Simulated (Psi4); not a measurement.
**M06-L/aug-cc-pVDZ run of CH2ClF (chlorofluoromethane)**

Aim: the vertical electron affinity of CH2ClF (chlorofluoromethane) at M06-L/aug-cc-pVDZ, from 2 runs. 

The results are computed with Psi4 1.11.

1 further run of the same task is left out (set aside as unsound or not needed).

**Measured values to compare with.**

NIST CCCBDB quotes, for the gas: dipole moment 1.82 D.

The results are compared with them further down.

**1. Starting point**

CH2ClF has 5 atoms, charge 0, and is taken as a singlet. As SMILES, `FCCl`. The shape is that of a PBE0-D4/def2-TZVP optimisation.

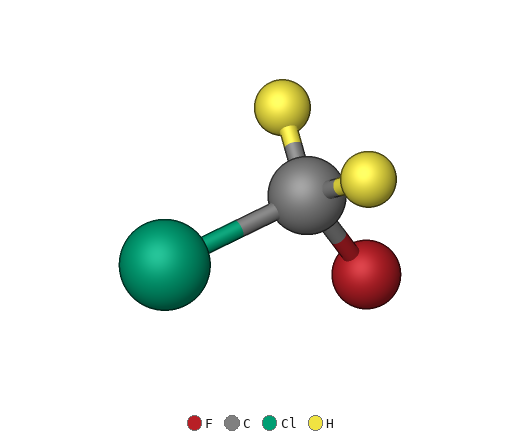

Viewed from a chosen angle; fluorine red, carbon grey, chlorine teal, hydrogen yellow.

**2. The energy at M06-L/aug-cc-pVDZ**

ch2clf.inp reads:

```
memory 2.2 GB

molecule {
  0 1
  F
  C 1 r2
  Cl 2 r3 1 a3
  H 2 r4 1 a4 3 d4
  H 2 r5 4 a5 1 d5

  r2 = 1.354563
  r3 = 1.766415
  a3 = 110.48425
  r4 = 1.089325
  a4 = 109.25586
  d4 = -118.39153
  r5 = 1.089323
  a5 = 112.30057
  d5 = 121.38929
  symmetry c1
  no_reorient
  no_com
}

set basis aug-cc-pVDZ
set puream true
set e_convergence 1e-09
set d_convergence 1e-08
set scf_type pk
set dft_radial_points 99
set dft_spherical_points 590

e = energy('m06-l')
print_variables()
```

On the command line:

```bash
$ psi4 -n 1 ch2clf.inp ch2clf.out
```

ch2clf.out, shortened:

```text
[...]
  Running in c1 symmetry.
[...]
  Nuclear repulsion =  101.669878363896174
[...]
  Multiplicity = 1
[...]
  Nalpha       = 17
  Nbeta        = 17
[...]
    Number of basis functions: 91
[...]
   @RKS iter   1:  -599.23202390494237   -1.72301e-01   5.14157e-03 DIIS/ADIIS
[...]
   @RKS iter  12:  -599.34141743778150   -3.41061e-13   1.62651e-09 DIIS
[...]
    Orbital Energies [Eh]
    ---------------------
    Doubly Occupied:
       1A   -101.201282     2A    -24.543053     3A    -10.205440
       4A     -9.423213     5A     -7.131330     6A     -7.120509
       7A     -7.119924     8A     -1.224965     9A     -0.837713
      10A     -0.656479    11A     -0.502511    12A     -0.493216
      13A     -0.463804    14A     -0.353984    15A     -0.352249
      16A     -0.302911    17A     -0.283528
[...]
  @RKS Final Energy:  -599.34141743778150
   => Energetics <=
    Nuclear Repulsion Energy =            101.6698783638961743
    One-Electron Energy =               -1029.1048130467256669
    Two-Electron Energy =                 372.9636002304283693
    DFT Exchange-Correlation Energy =     -44.8700829853803000
    Empirical Dispersion Energy =           0.0000000000000000
    VV10 Nonlocal Energy =                  0.0000000000000000
    Total Energy =                       -599.3414174377815016
[...]
 Multipole Moments:
 ------------------------------------------------------------------------------------
     Multipole            Electronic (a.u.)      Nuclear  (a.u.)        Total (a.u.)
 ------------------------------------------------------------------------------------
 L = 1.  Multiply by 2.5417464519 to convert [e a0] to [Debye]
 Dipole X            :          0.0000051           -0.0000052           -0.0000001
 Dipole Y            :         -1.8348663            2.4451299            0.6102635
 Dipole Z            :         -1.0316029            1.3863250            0.3547220
 Magnitude           :                                                    0.7058678
[...]
```

It took 20 s on 1 thread of Intel Xeon 6975P-C (Granite Rapids), shared host; peak memory 1.3 GiB.

**3. The doublet anion: energy and gradient at UM06-L/aug-cc-pVDZ**

run.py reads:

```python
import psi4

psi4.set_memory('2200 MB')
psi4.set_num_threads(1)
psi4.set_output_file('output.dat', False)

mol = psi4.geometry("""
-1 2
F
C 1 1.354563
Cl 2 1.766415 1 110.48425
H 2 1.089325 1 109.25586 3 -118.39153
H 2 1.089323 4 112.30057 1 121.38929
symmetry c1
""")

psi4.set_options({
    'reference': 'uks',
    'puream': True,
    'e_convergence': 1e-09,
    'd_convergence': 1e-08,
    'scf_type': 'pk',
    'dft_radial_points': 99,
    'dft_spherical_points': 590,
    'maxiter': 100,
})

E, wfn = psi4.gradient('m06-l/aug-cc-pVDZ', return_wfn=True)
print('gradient / Eh bohr^-1')
print(E.np.round(6))
print(f'energy = {wfn.energy():.10f} Eh')
```

On the command line:

```bash
$ python run.py
```

output.dat, shortened:

```text
[...]
  Running in c1 symmetry.
[...]
  Nuclear repulsion =  101.669878363896174
[...]
  Multiplicity = 2
[...]
  Nalpha       = 18
  Nbeta        = 17
[...]
    Number of basis functions: 91
[...]
   @UKS iter   1:  -598.95336097352276    1.06362e-01   7.69272e-03 ADIIS/DIIS
[...]
   @UKS iter  18:  -599.30828373619818   -2.27374e-12   8.92824e-09 DIIS
[...]
   @S^2 Observed:                7.513612579E-01
[...]
  @UKS Final Energy:  -599.30828373619818
   => Energetics <=
    Nuclear Repulsion Energy =            101.6698783638961743
    One-Electron Energy =               -1033.7313065168088997
    Two-Electron Energy =                 377.7152563430329906
    DFT Exchange-Correlation Energy =     -44.9621119263185065
    Empirical Dispersion Energy =           0.0000000000000000
    VV10 Nonlocal Energy =                  0.0000000000000000
    Total Energy =                       -599.3082837361981774
[...]
 Multipole Moments:
 ------------------------------------------------------------------------------------
     Multipole            Electronic (a.u.)      Nuclear  (a.u.)        Total (a.u.)
 ------------------------------------------------------------------------------------
 L = 1.  Multiply by 2.5417464519 to convert [e a0] to [Debye]
 Dipole X            :          0.0000075           -0.0000052            0.0000022
 Dipole Y            :         -6.2282988            2.4451299           -3.7831689
 Dipole Z            :         -2.5670819            1.3863250           -1.1807569
 Magnitude           :                                                    3.9631495
[...]
  -Total Gradient:
     Atom            X                  Y                   Z
    ------   -----------------  -----------------  -----------------
       1       -0.000000329284     0.003370520766     0.012885062188
       2        0.000001700125    -0.012419402294    -0.002024615235
       3       -0.000000127721     0.019159552670    -0.004170839760
       4        0.005589132004    -0.005041486979    -0.003384763867
       5       -0.005590374811    -0.005041974500    -0.003384897357
[...]
```

Standard output:

```text
gradient / Eh bohr^-1
[[-0.0000e+00  3.3710e-03  1.2885e-02]
 [ 2.0000e-06 -1.2419e-02 -2.0250e-03]
 [-0.0000e+00  1.9160e-02 -4.1710e-03]
 [ 5.5890e-03 -5.0410e-03 -3.3850e-03]
 [-5.5900e-03 -5.0420e-03 -3.3850e-03]]
energy = -599.3082837362 Eh
```

It took 48 s on 1 thread of Intel Xeon 6975P-C (Granite Rapids), shared host; peak memory 1.4 GiB.

**4. What came out**

At M06-L/aug-cc-pVDZ:

```
                                         quantity          value
                     singlet CH2ClF: total energy  -599.34142 Eh
                    singlet CH2ClF: dipole moment         1.79 D
                      singlet CH2ClF: HOMO energy       -7.72 eV
                      singlet CH2ClF: LUMO energy       -0.48 eV
                    singlet CH2ClF: HOMO–LUMO gap        7.23 eV
                      doublet anion: total energy  -599.30828 Eh
doublet anion: HOMO energy (highest over α and β)        2.14 eV
 doublet anion: LUMO energy (lowest over α and β)        2.41 eV
                              doublet anion: ⟨S²⟩          0.751
          doublet anion: largest force on an atom     1.008 eV/Å
vertical electron affinity (to the doublet anion)      -0.902 eV
```

What this shows: The anion lies 0.90 eV (87.0 kJ/mol) above the neutral: the electron isn't bound at this level, and such a value depends on the basis. At M06-L/aug-cc-pVDZ: Experiment gives 1.82 D for the dipole moment (NIST CCCBDB), so the computed value is 0.03 D (1.4 %) too low. The HOMO (doublet anion) lies at positive energy, 2.14 eV, as semi-local functionals often give for anions; only total energies tell whether the electron is bound.
